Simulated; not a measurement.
Geometry relaxation, with input and output: ThRhSi₃ (part 1 of 2)

ThRhSi₃ (I4mm, 5 atoms in the cell), computed with DFT PBE, scalar-relativistic, plane waves, PAW, no spin polarisation.

The structure derives from a Materials Project entry. It belongs to a series of runs on one base structure; here: volume 17.696 Å³/atom. Figures and captions count atoms from 1; the log counts them from 0 in places.

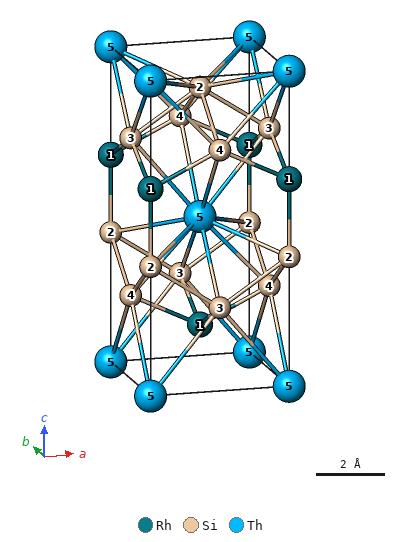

The input geometry (ball-and-stick view of the cell 2 times as large as that of the calculation, set on its symmetry axes, seen slightly off an axis; atoms are numbered from 1 in the order of the input).

### The input
```yaml
crystal:
  lattice:
    - [-2.1407238188, 2.1407238188, 4.826912363]
    - [2.1407238188, -2.1407238188, 4.826912363]
    - [2.1407238188, 2.1407238188, -4.826912363]
  atoms:
    - { symbol: Rh, position: [0.6564493756, 0.6564493756, 0.0] }
    - { symbol: Si, position: [0.4100545028, 0.4100545028, 0.0] }
    - { symbol: Si, position: [0.2642134431, 0.7642134431, 0.5] }
    - { symbol: Si, position: [0.7642134431, 0.2642134431, 0.5] }
    - { symbol: Th, position: [0.9990692454, 0.9990692454, 0.0] }
basis:
  ecutwfc: 420
  ecutrho_ratio: 4
kpoints:
  mp_grid: { grid: [6, 6, 6] }
hamiltonian:
  xc: pbe
scf:
  occupations: { method: gaussian, width: 0.05 }
output:
  forces: true
  stress: true
  eigenvalues: true
relax:
  f_tol: 0.01
  max_steps: 40
  cell: { stress_tol: 0.1, fix: [volume] }
```

Machine: 8 threads of Arm Neoverse V1, 24 GiB of memory available, shared host.

Command:
```bash
dft run input.yaml --threads 8 --pin off --max-ram 12288MiB --backend cpu --events-out ev --progress --plain --runs-dir out
```

### Log
```
Engine: dft, aarch64-unknown-linux-gnu
Pseudopotentials: kind: paw
Pseudopotential: Rh, paw, valence charge 17, recommended cutoff 420 eV (normal), Rh.paw
Pseudopotential: Si, paw, valence charge 4, recommended cutoff 420 eV (normal), Si.paw
Pseudopotential: Th, paw, valence charge 12, recommended cutoff 420 eV (normal), Th.paw
Functional definition: PBE
  parameter kappa = 0.804
  parameter beta = 0.06672455060314922
  exchange = pbe_x(kappa = kappa, mu = beta*pi^2/3)
  correlation = pbe_c(beta = beta)
Crystal: 5 atoms, lattice volume = 88.481 Å³
Basis set: ecut = 420 eV, 1737 PW (Γ), exchange–correlation on 80×80×80 points (8 copies of the dense FFT grid, shifted against one another)
Bands: 26, of which v1, the nominal top of the filled ones, is band 21 counted from 1 (20 counted from 0)
Symmetry: 8 space group operations
Space group: I4mm (ITA 107), of the structure as read, at distance tolerance 4.5e-5 Å
k-points: 30 of 216 (time reversal used)
Non-local potential: Rh, projectors of the file, l = 0: 3, l = 1: 2, l = 2: 2, l = 3: 1
Non-local potential: Si, projectors of the file, l = 0: 2, l = 1: 2, l = 2: 2
Non-local potential: Th, projectors of the file, l = 0: 3, l = 1: 2, l = 2: 2, l = 3: 3
PAW form: soft (Blöchl's): semilocal exchange-correlation on the pseudo side does not see the compensation charge
PAW one-centre angular grid: Rh, 590 points (default); XC on 64 Gauss nodes
PAW one-centre angular grid: Si, 110 points (default); XC on 64 Gauss nodes
PAW one-centre angular grid: Th, 590 points (default); XC on 64 Gauss nodes
Initial density: superposition of atomic densities (neutral atoms: chi_scale 0, normalization atom), corrected by the library's trained network
Initial wavefunctions: pseudopotential atomic-orbital guess
Functional: x = pbe(κ = 0.804, μ = 0.2195149727645171), c = pbe(β = 0.06672455060314922)
SCF iter   1: F=—  HF=-21548.068509 eV  |F-HF|=—  |Δ(HF+E_count)|=         —  Δρ=4.38e-3  dr2=1.56e-2  ethr=1.77e-3  ⟨swp⟩=5.6  Hψ=3436  notcnv=0
preconditioner: auto → Kerker (q_TF=auto, 2.400 Å⁻¹)  [metal: Δε(μ)=0.011 eV  Ē_g=8.461 eV  σ=0.050 eV  W_gap=0.13  n_scr=14 (ndim 8)  ℏωp=22.0 eV  f_vac=0.000  D(μ)=3.34/eV (n_scr^D=32)]
SCF iter   2: F=—  HF=-21548.069020 eV  |F-HF|=—  |Δ(HF+E_count)|=   5.11e-4  Δρ=2.54e-3  dr2=5.28e-3  ethr=3.80e-5  ⟨swp⟩=2.0  Hψ=1234  notcnv=0  defer=1
SCF iter   3: F=—  HF=-21548.069032 eV  |F-HF|=—  |Δ(HF+E_count)|=   1.18e-5  Δρ=8.43e-4  dr2=9.77e-4  ethr=1.29e-5  ⟨swp⟩=2.1  Hψ=1093  notcnv=0  defer=1
SCF iter   4: F=—  HF=-21548.068931 eV  |F-HF|=—  |Δ(HF+E_count)|=   1.01e-4  Δρ=2.89e-4  dr2=9.50e-5  ethr=2.38e-6  ⟨swp⟩=2.1  Hψ=1037  notcnv=0  defer=1
SCF iter   5: F=—  HF=-21548.068922 eV  |F-HF|=—  |Δ(HF+E_count)|=   8.84e-6  Δρ=1.15e-4  dr2=1.66e-5  ethr=2.32e-7  ⟨swp⟩=2.0  Hψ=1045  notcnv=0  defer=1
SCF iter   6: F=—  HF=-21548.068920 eV  |F-HF|=—  |Δ(HF+E_count)|=   1.44e-6  Δρ=4.05e-5  dr2=2.08e-6  ethr=4.04e-8  ⟨swp⟩=2.0  Hψ=1065  notcnv=0  defer=2
SCF iter   7: F=-21548.068920 eV  HF=-21548.068920 eV  |F-HF|=5.62e-8  |Δ(HF+E_count)|=   1.64e-7  Δρ=8.79e-6  dr2=8.94e-8  ethr=2.44e-10  ⟨swp⟩=8.3  Hψ=4038  notcnv=0
SCF 1 converged in 7 iterations: F = -21548.068920 eV  dr2 = 8.94e-8
  greatest PAW one-centre occupation: 1.000 electrons in one spin orbital (limit 2), on the Rh atom at site 0 (counted from 0), in its partial waves of l = 0
relax step   1: F+E_penalty+E_count = -21548.06892005 eV  Δ(F+E_penalty+E_count) = +0.000e0 eV  max|allowed force component| = 1.022e-1 eV/Å  Δτ_max = 0.0000 Å  P = +0.315 GPa  Ω = 88.481 Å³  fix = [volume]  reactions: volume +0.315 GPa  (7 SCF iters, dr2 threshold 1.00e-7 eV, accepted)
Initial density: handed on by an earlier stage of this run
Initial wavefunctions: those handed on with the density
iter 1 solved again at ethr=1.45e-5 eV; its pass at ethr=3.10e-3 eV (dr2=5.96e-3 eV) is discarded
SCF iter   1: F=—  HF=-21548.070193 eV  |F-HF|=—  |Δ(HF+E_count)|=         —  Δρ=1.70e-3  dr2=6.09e-3  ethr=1.45e-5  ⟨swp⟩=2.3  Hψ=4360  notcnv=0
preconditioner: auto → none  [insulator: Δε(μ)=0.064 eV  Ē_g=8.462 eV  σ=0.050 eV  W_gap=0.58  n_scr=14 (ndim 8)  ℏωp=22.0 eV  f_vac=0.000  D(μ)=3.26/eV (n_scr^D=30)  ε∞_Penn≈7.7]
SCF iter   2: F=—  HF=-21548.068790 eV  |F-HF|=—  |Δ(HF+E_count)|=   1.40e-3  Δρ=6.76e-4  dr2=9.39e-4  ethr=1.45e-5  ⟨swp⟩=2.0  Hψ=1271  notcnv=0
SCF iter   3: F=—  HF=-21548.068542 eV  |F-HF|=—  |Δ(HF+E_count)|=   2.48e-4  Δρ=3.38e-4  dr2=5.10e-5  ethr=2.29e-6  ⟨swp⟩=2.0  Hψ=1243  notcnv=0
SCF iter   4: F=—  HF=-21548.068530 eV  |F-HF|=—  |Δ(HF+E_count)|=   1.24e-5  Δρ=1.09e-4  dr2=1.08e-5  ethr=1.24e-7  ⟨swp⟩=2.0  Hψ=1216  notcnv=0
SCF iter   5: F=—  HF=-21548.068529 eV  |F-HF|=—  |Δ(HF+E_count)|=   6.46e-7  Δρ=4.34e-5  dr2=2.08e-6  ethr=2.63e-8  ⟨swp⟩=2.0  Hψ=1144  notcnv=0
SCF iter   6: F=-21548.068529 eV  HF=-21548.068529 eV  |F-HF|=2.62e-8  |Δ(HF+E_count)|=   2.16e-7  Δρ=1.43e-5  dr2=1.04e-7  ethr=1.22e-9  ⟨swp⟩=6.1  Hψ=3359  notcnv=0
SCF 2 converged in 6 iterations: F = -21548.068529 eV  dr2 = 1.04e-7
relax step   2: F+E_penalty+E_count = -21548.06852873 eV  Δ(F+E_penalty+E_count) = +3.913e-4 eV  max|allowed force component| = 1.493e-1 eV/Å  Δτ_max = 0.0244 Å  P = +0.084 GPa  Ω = 88.481 Å³  energy of the carried Pulay correction = -4.104e-18 eV  fix = [volume]  (6 SCF iters, dr2 threshold 5.00e-7 eV, rejected (line search))
iter 1 solved again at ethr=4.65e-6 eV; its pass at ethr=3.10e-3 eV (dr2=1.91e-3 eV) is discarded
SCF iter   1: F=—  HF=-21548.070694 eV  |F-HF|=—  |Δ(HF+E_count)|=         —  Δρ=8.59e-4  dr2=1.97e-3  ethr=4.65e-6  ⟨swp⟩=2.2  Hψ=4351  notcnv=0
preconditioner: auto → Kerker (q_TF=auto, 2.400 Å⁻¹)  [metal: Δε(μ)=0.020 eV  Ē_g=8.452 eV  σ=0.050 eV  W_gap=0.22  n_scr=14 (ndim 8)  ℏωp=22.0 eV  f_vac=0.000  D(μ)=3.43/eV (n_scr^D=32)]
SCF iter   2: F=—  HF=-21548.070384 eV  |F-HF|=—  |Δ(HF+E_count)|=   3.10e-4  Δρ=5.17e-4  dr2=7.12e-4  ethr=4.65e-6  ⟨swp⟩=1.0  Hψ=780  notcnv=0
SCF iter   3: F=—  HF=-21548.070236 eV  |F-HF|=—  |Δ(HF+E_count)|=   1.48e-4  Δρ=5.32e-4  dr2=4.36e-4  ethr=1.74e-6  ⟨swp⟩=2.2  Hψ=1141  notcnv=0
SCF iter   4: F=—  HF=-21548.070177 eV  |F-HF|=—  |Δ(HF+E_count)|=   5.90e-5  Δρ=7.46e-5  dr2=3.48e-6  ethr=1.06e-6  ⟨swp⟩=2.0  Hψ=1018  notcnv=0
SCF iter   5: F=—  HF=-21548.070181 eV  |F-HF|=—  |Δ(HF+E_count)|=   3.68e-6  Δρ=1.49e-5  dr2=1.40e-7  ethr=8.48e-9  ⟨swp⟩=2.3  Hψ=1173  notcnv=0
SCF iter   6: F=—  HF=-21548.070181 eV  |F-HF|=—  |Δ(HF+E_count)|=   1.33e-8  Δρ=3.37e-6  dr2=9.47e-9  ethr=3.41e-10  ⟨swp⟩=2.6  Hψ=1352  notcnv=0
SCF iter   7: F=—  HF=-21548.070181 eV  |F-HF|=—  |Δ(HF+E_count)|=   1.24e-9  Δρ=7.74e-7  dr2=4.07e-10  ethr=2.31e-11  ⟨swp⟩=2.5  Hψ=1215  notcnv=0
SCF iter   8: F=-21548.070181 eV  HF=-21548.070181 eV  |F-HF|=0.00e0  |Δ(HF+E_count)|=  9.82e-11  Δρ=2.31e-7  dr2=2.33e-11  ethr=1.00e-12  ⟨swp⟩=4.6  Hψ=2698  notcnv=0
SCF 3 converged in 8 iterations: F = -21548.070181 eV  dr2 = 2.33e-11
relax step   3: F+E_penalty+E_count = -21548.07018069 eV  Δ(F+E_penalty+E_count) = -1.261e-3 eV  max|allowed force component| = 1.186e-2 eV/Å  Δτ_max = 0.0119 Å  P = +0.141 GPa  Ω = 88.481 Å³  energy of the carried Pulay correction = -2.052e-17 eV  fix = [volume]  reactions: volume +0.141 GPa  (8 SCF iters, accepted)
iter 1 solved again at ethr=2.41e-7 eV; its pass at ethr=3.10e-3 eV (dr2=9.87e-5 eV) is discarded
SCF iter   1: F=—  HF=-21548.070256 eV  |F-HF|=—  |Δ(HF+E_count)|=         —  Δρ=2.37e-4  dr2=9.38e-5  ethr=2.41e-7  ⟨swp⟩=2.0  Hψ=4588  notcnv=0
preconditioner: auto → Kerker (q_TF=auto, 2.400 Å⁻¹)  [metal: Δε(μ)=0.023 eV  Ē_g=8.451 eV  σ=0.050 eV  W_gap=0.25  n_scr=14 (ndim 8)  ℏωp=22.0 eV  f_vac=0.000  D(μ)=3.46/eV (n_scr^D=32)]
SCF iter   2: F=—  HF=-21548.070240 eV  |F-HF|=—  |Δ(HF+E_count)|=   1.54e-5  Δρ=1.29e-4  dr2=2.88e-5  ethr=2.29e-7  ⟨swp⟩=2.1  Hψ=976  notcnv=0
SCF iter   3: F=—  HF=-21548.070234 eV  |F-HF|=—  |Δ(HF+E_count)|=   5.94e-6  Δρ=1.08e-4  dr2=1.64e-5  ethr=7.04e-8  ⟨swp⟩=2.0  Hψ=1083  notcnv=0
SCF iter   4: F=—  HF=-21548.070229 eV  |F-HF|=—  |Δ(HF+E_count)|=   5.58e-6  Δρ=1.93e-5  dr2=5.28e-7  ethr=4.01e-8  ⟨swp⟩=2.0  Hψ=1038  notcnv=0
SCF iter   5: F=—  HF=-21548.070235 eV  |F-HF|=—  |Δ(HF+E_count)|=   6.64e-6  Δρ=6.28e-6  dr2=2.62e-8  ethr=1.29e-9  ⟨swp⟩=2.0  Hψ=1262  notcnv=0
SCF iter   6: F=-21548.070235 eV  HF=-21548.070235 eV  |F-HF|=4.06e-9  |Δ(HF+E_count)|=   3.23e-9  Δρ=2.08e-6  dr2=5.78e-9  ethr=2.14e-11  ⟨swp⟩=4.5  Hψ=2697  notcnv=0
SCF 4 converged in 6 iterations: F = -21548.070235 eV  dr2 = 5.78e-9
relax step   4: F+E_penalty+E_count = -21548.07023525 eV  Δ(F+E_penalty+E_count) = -5.455e-5 eV  max|allowed force component| = 9.773e-3 eV/Å  Δτ_max = 0.0025 Å  P = +0.106 GPa  Ω = 88.481 Å³  energy of the carried Pulay correction = +9.850e-17 eV  fix = [volume]  reactions: volume +0.106 GPa  (6 SCF iters, dr2 threshold 8.79e-9 eV, accepted)
Initial wavefunctions: pseudopotential atomic-orbital guess (no wavefunctions were taken with the density)
iter 1 solved again at ethr=5.57e-7 eV; its pass at ethr=3.10e-3 eV (dr2=2.28e-4 eV) is discarded
SCF iter   1: F=—  HF=-21548.070229 eV  |F-HF|=—  |Δ(HF+E_count)|=         —  Δρ=2.96e-5  dr2=2.43e-8  ethr=5.57e-7  ⟨swp⟩=3.0  Hψ=5498  notcnv=0
eigensolver tolerance schedule: the retry pair's looser diagonalisation over-reported the residual by 9381.56 of it (diagonalisation noise at an unbounded share of the residual, at the tolerance the schedule requests for it); recorded, not acted on — ethr = c·dr2/N_el stays at c = 1.0e-1
preconditioner: auto → Kerker (q_TF=auto, 2.400 Å⁻¹)  [metal: Δε(μ)=0.022 eV  Ē_g=8.450 eV  σ=0.050 eV  W_gap=0.24  n_scr=14 (ndim 8)  ℏωp=22.0 eV  f_vac=0.000  D(μ)=3.47/eV (n_scr^D=32)]
SCF iter   2: F=—  HF=-21548.070233 eV  |F-HF|=—  |Δ(HF+E_count)|=   4.09e-6  Δρ=1.50e-5  dr2=7.56e-9  ethr=5.93e-11  ⟨swp⟩=3.1  Hψ=1874  notcnv=0
SCF iter   3: F=—  HF=-21548.070233 eV  |F-HF|=—  |Δ(HF+E_count)|=   5.59e-7  Δρ=5.26e-6  dr2=2.36e-9  ethr=1.84e-11  ⟨swp⟩=2.0  Hψ=1011  notcnv=0
SCF iter   4: F=-21548.070234 eV  HF=-21548.070234 eV  |F-HF|=5.09e-11  |Δ(HF+E_count)|=   7.47e-8  Δρ=2.64e-7  dr2=1.22e-10  ethr=1.00e-12  ⟨swp⟩=4.4  Hψ=3406  notcnv=0
SCF 5 converged in 4 iterations: F = -21548.070234 eV  dr2 = 1.22e-10
relax step   5: F+E_penalty+E_count = -21548.07023353 eV  Δ(F+E_penalty+E_count) = +1.720e-6 eV  max|allowed force component| = 9.785e-3 eV/Å  Δτ_max = 0.0000 Å  P = +0.105 GPa  Ω = 88.481 Å³  fix = [volume]  reactions: volume +0.105 GPa  stress off target by 3.78e-3 GPa on what of the cell is left free  SCF on the basis re-selected at this cell (its energy is not comparable with the rows above)  (4 SCF iters)
```

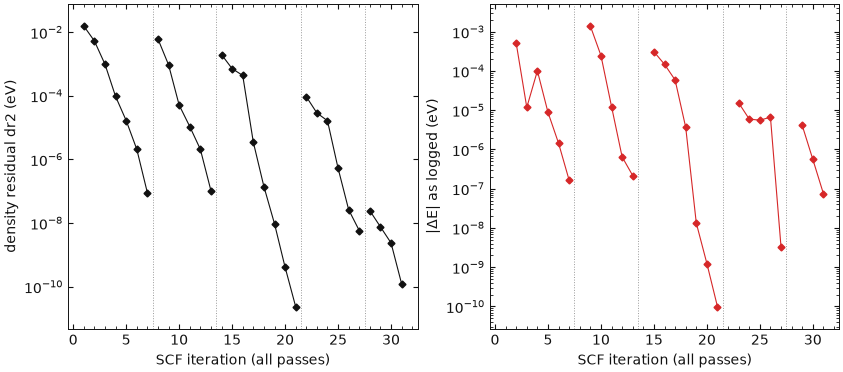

Convergence of the self-consistent field: density residual dr2 and size of the energy change against the SCF iteration. The dotted lines part the SCF passes of the relaxation: geometry steps, rejected trials and re-solves on a re-selected basis. The 5 passes take 4 to 8 iterations each, 31 in all.

Run time: the PBE fixed-volume relaxation behind this (5 atoms in its input) took 7.2 s of wall time on 8 threads of Arm Neoverse V1. The machine was shared, and the program was a development build.
